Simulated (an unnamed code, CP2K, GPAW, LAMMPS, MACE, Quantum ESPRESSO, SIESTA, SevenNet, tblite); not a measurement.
## CP2K on amorphous Hg33S25Se8 (66 atoms): settings against a plane-wave reference

Wanted: CP2K inputs and outputs for amorphous Hg33S25Se8 (66 atoms), checked against a plane-wave reference.

Calculated with CP2K 2026.2; the method is named at each step.

## 1. The structure

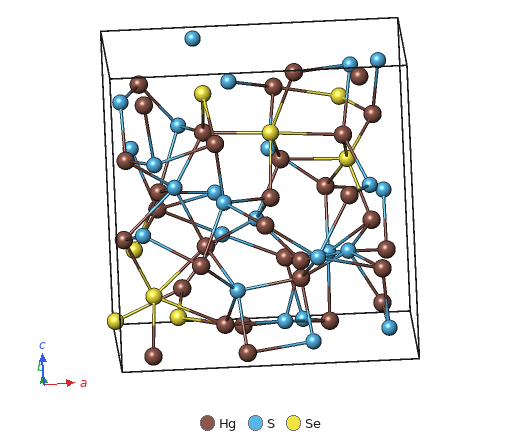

Start, viewed slightly off an axis; mercury brown, sulfur blue, selenium yellow. Bonds to atoms that aren't drawn are left out.

The cell holds 66 atoms: 33 Hg, 25 S and 8 Se. Cell: a = 12.034 Å, b = 12.034 Å, c = 12.034 Å, α = 90.0°, β = 90.0°, γ = 90.0°. 66 atoms (33 Hg, 25 S, 8 Se) placed at random at 7.67 g/cm³, melted at 2500 K for 10 ps at fixed volume with the Stillinger-Weber II-VI potential (Zhou et al., Phys. Rev. B 88, 085309 (2013)). Quenched from 2500 K to 500 K at 30 K/ps and fixed volume, held 5 ps, then minimised at fixed cell.

The yardstick, on the same geometry:

| Property | Result |
| --- | --- |
| method | Kohn-Sham DFT, PBE, SSSP efficiency 1.3.0 pseudopotentials, plane waves (Quantum ESPRESSO 7.5); sssp-pbe-1.3.0-efficiency, cutoffs 45/360 Ry, Γ point |
| r.m.s. force component | 0.397 eV/Å |
| longest force | 1.349 eV/Å |
| pressure | -0.5803 GPa |
| time | 7 min on 4 MPI ranks of Arm Neoverse V2, shared host |
| CPU time | 28 min |

## 2. PBE, DZVP-MOLOPT-SR, 600/50 Ry, diagonalisation

Method: Kohn-Sham DFT, PBE, GTH-PBE pseudopotentials, Gaussian and plane waves, DZVP-MOLOPT-SR-GTH, diagonalisation.

File input.inp:

```
&GLOBAL
  PROJECT cell
  RUN_TYPE ENERGY_FORCE
  PRINT_LEVEL LOW
&END GLOBAL
&FORCE_EVAL
  METHOD QS
  STRESS_TENSOR ANALYTICAL
  &DFT
    BASIS_SET_FILE_NAME BASIS_MOLOPT
    POTENTIAL_FILE_NAME GTH_POTENTIALS
    &MGRID
      CUTOFF 600
      REL_CUTOFF 50
      NGRIDS 5
    &END MGRID
    &QS
      EPS_DEFAULT 1.0E-12
    &END QS
    &SCF
      SCF_GUESS ATOMIC
      EPS_SCF 1.0E-06
      MAX_SCF 200
      ADDED_MOS 14
      &DIAGONALIZATION
        ALGORITHM STANDARD
      &END DIAGONALIZATION
      &SMEAR ON
        METHOD FERMI_DIRAC
        ELECTRONIC_TEMPERATURE [K] 580
      &END SMEAR
      &MIXING
        METHOD BROYDEN_MIXING
        ALPHA 0.3
        NBROYDEN 8
      &END MIXING
      &PRINT
        &RESTART OFF
        &END RESTART
      &END PRINT
    &END SCF
    &XC
      &XC_FUNCTIONAL PBE
      &END XC_FUNCTIONAL
    &END XC
    &PRINT
      &MULLIKEN ON
      &END MULLIKEN
      &HIRSHFELD ON
        SHAPE_FUNCTION DENSITY
      &END HIRSHFELD
      &MO ON
        EIGENVALUES T
        OCCUPATION_NUMBERS T
        MO_INDEX_RANGE 286 309
        &EACH
          QS_SCF 0
        &END EACH
        ADD_LAST NUMERIC
      &END MO
    &END PRINT
  &END DFT
  &SUBSYS
    &CELL
      A 12.03400 0.00000 0.00000
      B 0.00000 12.03400 0.00000
      C 0.00000 0.00000 12.03400
    &END CELL
    &TOPOLOGY
      COORD_FILE_NAME structure.xyz
      COORD_FILE_FORMAT XYZ
    &END TOPOLOGY
    &KIND Hg
      BASIS_SET DZVP-MOLOPT-SR-GTH-q12
      POTENTIAL GTH-PBE-q12
    &END KIND
    &KIND S
      BASIS_SET DZVP-MOLOPT-SR-GTH-q6
      POTENTIAL GTH-PBE-q6
    &END KIND
    &KIND Se
      BASIS_SET DZVP-MOLOPT-SR-GTH-q6
      POTENTIAL GTH-PBE-q6
    &END KIND
  &END SUBSYS
  &PRINT
    &FORCES ON
    &END FORCES
    &STRESS_TENSOR ON
    &END STRESS_TENSOR
  &END PRINT
&END FORCE_EVAL
```

File structure.xyz:

```xyz
66

Hg 3.71321 4.87353 4.20239
Hg 4.37580 5.17269 0.91073
Hg 7.04867 10.79618 2.63196
Hg 1.94722 10.26524 4.92696
Hg 6.93688 7.33496 7.22726
Hg 9.51456 1.15611 6.63783
Hg 8.77435 9.93166 5.61458
Hg 9.45656 5.20723 8.46399
Hg 1.33818 7.31727 10.55261
Hg 2.82270 10.53890 1.59932
Hg 10.79089 9.52010 8.55052
Hg 6.03637 0.08171 5.72830
Hg 7.55675 4.41491 11.24325
Hg 0.39712 4.29144 4.71083
Hg 6.38849 3.86496 6.23831
Hg 1.36887 3.30129 0.05319
Hg 10.08738 0.10181 11.65409
Hg 10.50845 6.98273 4.63177
Hg 1.33938 0.38509 10.82434
Hg 0.58509 3.45484 8.08841
Hg 3.81779 5.66525 8.73680
Hg 11.13338 9.93286 2.90802
Hg 8.68434 8.53235 0.32408
Hg 3.40334 1.31977 3.99300
Hg 10.75442 4.90012 1.55804
Hg 7.56614 6.37321 3.19262
Hg 4.17496 1.43120 8.94283
Hg 6.88116 11.63579 9.49976
Hg 10.74311 1.78212 3.47518
Hg 5.18726 8.41502 0.30723
Hg 5.15332 1.82267 0.25981
Hg 7.45879 2.82197 3.06410
Hg 1.95071 7.09621 6.13626
S 1.12000 1.75492 5.25970
S 5.02143 9.69411 10.11975
S 7.66927 11.05768 0.04007
S 5.82048 6.20894 5.02781
S 0.97114 10.32577 7.44267
S 0.50206 4.84922 10.25802
S 8.13089 0.61903 4.23850
S 2.53785 4.54536 6.71365
S 3.69973 11.84254 11.59344
S 2.88094 8.29829 8.63548
S 9.87065 5.78715 11.22736
S 8.74029 8.77459 3.10092
S 6.83038 6.42459 0.74166
S 4.88111 3.03642 2.62510
S 4.26088 8.67856 5.76248
S 10.41615 3.56832 6.62580
S 7.84063 2.15854 0.55693
S 6.53446 10.04165 7.25169
S 11.14372 11.43759 5.11662
S 1.67658 1.03841 8.25436
S 4.44981 2.14699 6.40245
S 4.53658 10.92110 3.67518
S 11.07970 8.56051 10.89606
[... 6 atom lines left out ...]
Se 0.88486 7.97349 3.67398
Se 3.81538 3.65797 10.65611
Se 6.51990 4.99279 8.71021
Se 0.06306 10.38089 0.40615
```

Started as:

```sh
> OMP_NUM_THREADS=1 mpirun -np 4 cp2k.psmp -i input.inp > output.txt
```

Numbers of over 12 decimals in the logs are rounded to 6 here.

The log of the run:

```text
CP2K| version string:                                       CP2K version 2026.2
 CP2K| Input file name                                                 input.inp
 GLOBAL| Basis set file name                                        BASIS_MOLOPT
 GLOBAL| Potential file name                                      GTH_POTENTIALS
 GLOBAL| Run type                                                   ENERGY_FORCE
 GLOBAL| Total number of message passing processes                             4
 GLOBAL| Number of threads for this process                                    1
 TOTAL NUMBERS AND MAXIMUM NUMBERS
  Total number of            - Atomic kinds:                                   3
                             - Atoms:                                         66
                             - Shell sets:                                    66
                             - Shells:                                       396
                             - Primitive Cartesian functions:                330
                             - Cartesian basis functions:                   1452
                             - Spherical basis functions:                   1254
  Maximum angular momentum of- Orbital basis functions:                        3
                             - Local part of the GTH pseudopotential:          0
                             - Non-local part of the GTH pseudopotential:      4
 SCF PARAMETERS         Density guess:                                    ATOMIC
                        max_scf:                                             200
                        eps_scf:                                        1.00E-06
                        added MOs                                        14    0
                        Mixing method:                            BROYDEN_MIXING
                                                charge density mixing in g-space
                        Smear method:                                FERMI_DIRAC
                        Electronic temperature [K]:                        580.0
                        Electronic temperature [a.u.]:                  1.84E-03
                        Accuracy threshold:                             1.00E-10
 Extrapolation method: initial_guess
 Number of electrons:                                                        594
 Number of occupied orbitals:                                                297
 Number of molecular orbitals:                                               311
 Number of orbital functions:                                               1254
 Number of independent orbital functions:                                   1254
 SCF WAVEFUNCTION OPTIMIZATION
  Step     Update method      Convergence         Total energy    Change
     1 NoMix/Diag. 0.30E+00     1.20713208     -1690.3978276784 -1.69E+03
 *** the last MO => Add more MOs for proper smearing.                   ***
     2 Broy./Diag. 0.30E+00     0.73186190     -1691.8322503588 -1.43E+00
 *** the last MO => Add more MOs for proper smearing.                   ***
     3 Broy./Diag. 0.30E+00     0.64634297     -1691.1808693041  6.51E-01
 *** the last MO => Add more MOs for proper smearing.                   ***
     4 Broy./Diag. 0.30E+00     0.27867333     -1689.4427728847  1.74E+00
[...]
*** the last MO => Add more MOs for proper smearing.                   ***
    23 Broy./Diag. 0.30E+00     0.00000147     -1687.3261462893  1.72E-05
 *** the last MO => Add more MOs for proper smearing.                   ***
    24 Broy./Diag. 0.30E+00     0.00000089     -1687.3261382506  8.04E-06
  *** SCF run converged in    24 steps ***
  Electronic density on regular grids:       -594.0000000000        0.0000000000
  Core density on regular grids:              593.9999999991       -0.0000000009
  Total charge density on r-space grids:       -0.0000000009
  Total charge density g-space grids:          -0.0000000009
  Overlap energy of the core charge distribution:               7.48851e-09
  Self energy of the core charge distribution:              -3115.569166
  Core Hamiltonian energy:                                    893.729167
  Hartree energy:                                             802.681833
  Exchange-correlation energy:                               -268.160515
  Electronic entropic energy:                                  -0.00745812
  Fermi energy:                                                 0.162487
  Total energy:                                             -1687.326138
  Total energy (extrapolated to T->0):                      -1687.322409
 MO| EIGENVALUES AND OCCUPATION NUMBERS
 MO|
 MO|  Index      Eigenvalue [a.u.]        Eigenvalue [eV]             Occupation
 MO|    286               0.128667               3.501220               2.000000
 MO|    287               0.131389               3.575280               2.000000
 MO|    288               0.133066               3.620907               2.000000
[...]
MO|    308               0.193590               5.267846               0.000000
 MO|    309               0.197069               5.362507               0.000000
 MO| Sum:                                                             594.000000
 MO| E(Fermi):            0.162487 a.u.          4.421486 eV
 !-----------------------------------------------------------------------------!
                     Mulliken Population Analysis
 #  Atom  Element  Kind  Atomic population                           Net charge
       1     Hg       1         11.885764                              0.114236
       2     Hg       1         11.924501                              0.075499
       3     Hg       1         11.916080                              0.083920
[...]
65     Se       3          6.060396                             -0.060396
      66     Se       3          6.035012                             -0.035012
 # Total charge                            594.000000                 -0.000000
 !-----------------------------------------------------------------------------!
 !-----------------------------------------------------------------------------!
                           Hirshfeld Charges
  #Atom  Element  Kind  Ref Charge     Population                    Net charge
      1       Hg     1      12.000         11.773                         0.227
      2       Hg     1      12.000         11.822                         0.178
      3       Hg     1      12.000         11.784                         0.216
[...]
65       Se     3       6.000          6.200                        -0.200
     66       Se     3       6.000          6.105                        -0.105
  Total Charge                                                            0.000
 !-----------------------------------------------------------------------------!
 ENERGY| Total FORCE_EVAL ( QS ) energy [hartree]          -1687.326137
 FORCES| Atomic forces [hartree/bohr]
 FORCES|   Atom     x               y               z               |f|
 FORCES|      1 -3.60875249E-03  4.42550895E-04  6.35593794E-04   3.69092472E-03
 FORCES|      2 -1.36653938E-03  6.45943641E-03 -5.02202926E-03   8.29533161E-03
 FORCES|      3 -9.29128176E-03  4.76374060E-03 -8.19779223E-03   1.32749741E-02
[...]
FORCES|     65  1.12875440E-02  7.07859192E-03  3.83843412E-03   1.38653774E-02
 FORCES|     66 -4.12493270E-03 -2.47072327E-04 -5.80959890E-03   7.12934456E-03
 FORCES| Sum     1.80622196E-05 -2.76458474E-05 -2.58035309E-06
 FORCES| Total atomic force                                       3.31239321E-05
 STRESS| Analytical stress tensor [bar]
 STRESS|                        x                   y                   z
 STRESS|      x        3.03090776898E+03   9.44026609351E+01   2.51454300718E+03
 STRESS|      y        9.44026609351E+01   6.15544458943E+03   2.39663785060E+03
 STRESS|      z        2.51454300718E+03   2.39663785060E+03   4.53128792236E+03
 STRESS| 1/3 Trace                                             4.57254676026E+03
```

Banners, paths, timers and routine set-up lines are dropped from the logs unmarked, and long logs keep their key lines alone; longer cuts are marked.

Compared with the plane-wave run:

* r.m.s. force component: 0.4002 eV/Å
* r.m.s. difference of force components: 33.65 meV/Å
* longest difference of force vectors: 144.1 meV/Å
* force difference over r.m.s. force: 8.476 %
* slope of forces against the reference's: 1.004
* correlation of force components: 0.9965
* pressure: 0.4573 GPa
* pressure difference: 1.038 GPa

Length of the force difference by element (eV/Å):

| element | atoms | mean | most |
| --- | --- | --- | --- |
| Hg | 33 | 0.062 | 0.14 |
| S | 25 | 0.037 | 0.083 |
| Se | 8 | 0.047 | 0.098 |

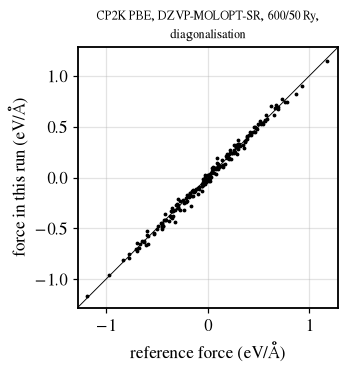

Force components against those of the reference; the line marks equality.

Local excerpt of 11 atoms (numbers count through the whole input) about Hg4, which has 5 bonded neighbours where the commonest count for Hg is 4; x, y, z are measured from there.

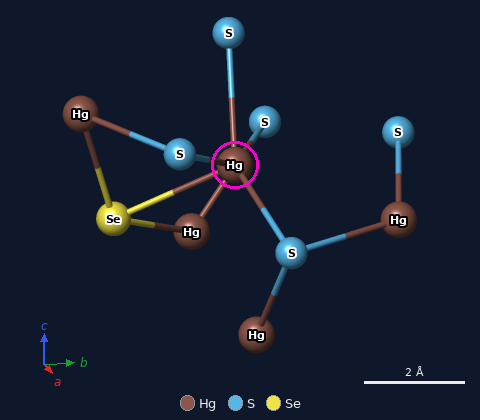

The atoms of the table, within 3.6 Å (arrows a, b, c point along x, y, z); some may hide others; the central atom is ringed.

| atom | x | y | z | distance (Å) | bonds | Hirshfeld charge (e) | Fx | Fy | Fz (eV/Å) |
| --- | --- | --- | --- | --- | --- | --- | --- | --- | --- |
| Hg4 | 0.00 | 0.00 | 0.00 | 0.00 | 5 | 0.23 | 0.20 | -0.33 | 0.69 |
| S38 | -0.98 | 0.06 | 2.52 | 2.70 | 2 | -0.21 | 0.11 | -0.42 | 0.30 |
| Se63 | -1.06 | -2.29 | -1.25 | 2.82 | 4 | -0.16 | -0.47 | -0.49 | 0.29 |
| S48 | 2.31 | -1.59 | 0.84 | 2.93 | 2 | -0.23 | -0.79 | -0.18 | -0.09 |
| S55 | 2.59 | 0.66 | -1.25 | 2.95 | 5 | -0.23 | -0.22 | 0.13 | -0.38 |
| S52 | -2.84 | 1.17 | 0.19 | 3.08 | 5 | -0.22 | -0.13 | -0.19 | -0.33 |
| Hg33 | 0.00 | -3.17 | 1.21 | 3.39 | 4 | 0.20 | 0.69 | 0.31 | 0.17 |
| Hg10 | 0.88 | 0.27 | -3.33 | 3.45 | 4 | 0.19 | 0.20 | -0.30 | 0.09 |
| Hg22 | -2.85 | -0.33 | -2.02 | 3.51 | 4 | 0.20 | 0.09 | 0.52 | 0.09 |
| Hg24 | 1.46 | 3.09 | -0.93 | 3.54 | 4 | 0.21 | -0.55 | 0.01 | 0.13 |
| S34 | -0.83 | 3.52 | 0.33 | 3.63 | 3 | -0.23 | 0.10 | -0.06 | -1.16 |

Forces lie 8.5 % from the reference's.

## 3. PBE, DZVP-MOLOPT-SR, 600/30 Ry, diagonalisation

Method: Kohn-Sham DFT, PBE, GTH-PBE pseudopotentials, Gaussian and plane waves, DZVP-MOLOPT-SR-GTH, diagonalisation.

Changes to input.inp since step 2:

```diff
@@ -13,3 +13,3 @@
       CUTOFF 600
-      REL_CUTOFF 50
+      REL_CUTOFF 30
       NGRIDS 5
@@ -68,6 +68,30 @@
     &END CELL
-    &TOPOLOGY
-      COORD_FILE_NAME structure.xyz
-      COORD_FILE_FORMAT XYZ
-    &END TOPOLOGY
+    &COORD
+      SCALED
+      Hg 0.30856 0.40498 0.34921
+      Hg 0.36362 0.42984 0.07568
+      Hg 0.58573 0.89714 0.21871
+      Hg 0.16181 0.85302 0.40942
+      Hg 0.57644 0.60952 0.60057
+      Hg 0.79064 0.09607 0.55159
+      Hg 0.72913 0.82530 0.46656
+      Hg 0.78582 0.43271 0.70334
+      Hg 0.11120 0.60805 0.87690
+      Hg 0.23456 0.87576 0.13290
+      Hg 0.89670 0.79110 0.71053
+      Hg 0.50161 0.00679 0.47601
+      Hg 0.62795 0.36687 0.93429
+      Hg 0.03300 0.35661 0.39146
+      Hg 0.53087 0.32117 0.51839
+      Hg 0.11375 0.27433 0.00442
+      Hg 0.83824 0.00846 0.96843
+      Hg 0.87323 0.58025 0.38489
+      Hg 0.11130 0.03200 0.89948
+      Hg 0.04862 0.28709 0.67213
+[... 42 atom lines left out ...]
+      Se 0.07353 0.66258 0.30530
+      Se 0.31705 0.30397 0.88550
+      Se 0.54179 0.41489 0.72380
+      Se 0.00524 0.86263 0.03375
+    &END COORD
     &KIND Hg
```

The log of the run:

```text
CP2K| version string:                                       CP2K version 2026.2
 CP2K| Input file name                                                 input.inp
 GLOBAL| Basis set file name                                        BASIS_MOLOPT
 GLOBAL| Potential file name                                      GTH_POTENTIALS
 GLOBAL| Run type                                                   ENERGY_FORCE
 GLOBAL| Total number of message passing processes                             4
 GLOBAL| Number of threads for this process                                    1
[... lines left out ...]
                        Smear method:                                FERMI_DIRAC
[... lines left out ...]
 Number of electrons:                                                        594
[... lines left out ...]
  Step     Update method    Convergence         Total energy    Change
[... lines left out ...]
  *** SCF run converged in    24 steps ***
[... lines left out ...]
  Fermi energy:                                                 0.162491
  Total energy:                                             -1687.326244
  Total energy (extrapolated to T->0):                      -1687.322515
[... lines left out ...]
 MO| E(Fermi):            0.162491 a.u.          4.421608 eV
[... lines left out ...]
     66       Se     3       6.000          6.105                        -0.105
  Total Charge                                                            0.000
 !-----------------------------------------------------------------------------!
 ENERGY| Total FORCE_EVAL ( QS ) energy [hartree]          -1687.326243
 FORCES| Atomic forces [hartree/bohr]
 FORCES|   Atom     x               y               z               |f|
 FORCES|      1 -3.59517285E-03  3.83308277E-04  6.65777644E-04   3.67633689E-03
 FORCES|      2 -1.31738120E-03  6.52042004E-03 -4.99386326E-03   8.31805513E-03
 FORCES|      3 -9.41848955E-03  4.84577566E-03 -8.26149509E-03   1.34328623E-02
[...]
FORCES|     65  1.12391715E-02  7.11125912E-03  3.84718691E-03   1.38452096E-02
 FORCES|     66 -4.05790283E-03 -2.23053531E-04 -5.84942951E-03   7.12265076E-03
 FORCES| Sum     6.36949370E-04  5.93911039E-04 -3.60701572E-04
 FORCES| Total atomic force                                       9.42624234E-04
 STRESS| Analytical stress tensor [bar]
 STRESS|                        x                   y                   z
 STRESS|      x        3.19184347232E+03   9.25006203335E+01   2.51456470829E+03
 STRESS|      y        9.25006203335E+01   6.33433156769E+03   2.39339476690E+03
 STRESS|      z        2.51456470829E+03   2.39339476690E+03   4.70251513570E+03
 STRESS| 1/3 Trace                                             4.74289672523E+03
```

Against the reference:

* r.m.s. force component: 0.4004 eV/Å
* r.m.s. difference of force components: 34.11 meV/Å
* longest difference of force vectors: 146.7 meV/Å
* force difference over r.m.s. force: 8.593 %
* slope of forces against the reference's: 1.005
* correlation of force components: 0.9964
* pressure: 0.4743 GPa
* pressure difference: 1.055 GPa
* energy less the same-level run's: -0.0437 meV/atom
* r.m.s. force difference from the same-level run: 3.301 meV/Å

This is a coarse setting, run to see what it loses.

Against the first run (8.5 %), the force difference from the reference is 8.6 %: the change moves forces by 3.3 meV/Å r.m.s., so most of the difference comes from elsewhere.

[end of part 1 of 2]

[Also dropped from logs without a mark: logging warnings of Python, and SIESTA's first energy breakdown and zero terms.]

[Logs are printed without paths, hosts, clocks, repeated set-up lines and the standing remarks that a program may print on its own settings, such as how far it seeks lower states.]

[Hosts, paths, dates, database ids (printed as entryN), source tags and the programs' standing remarks are cut or masked in the printed files.]
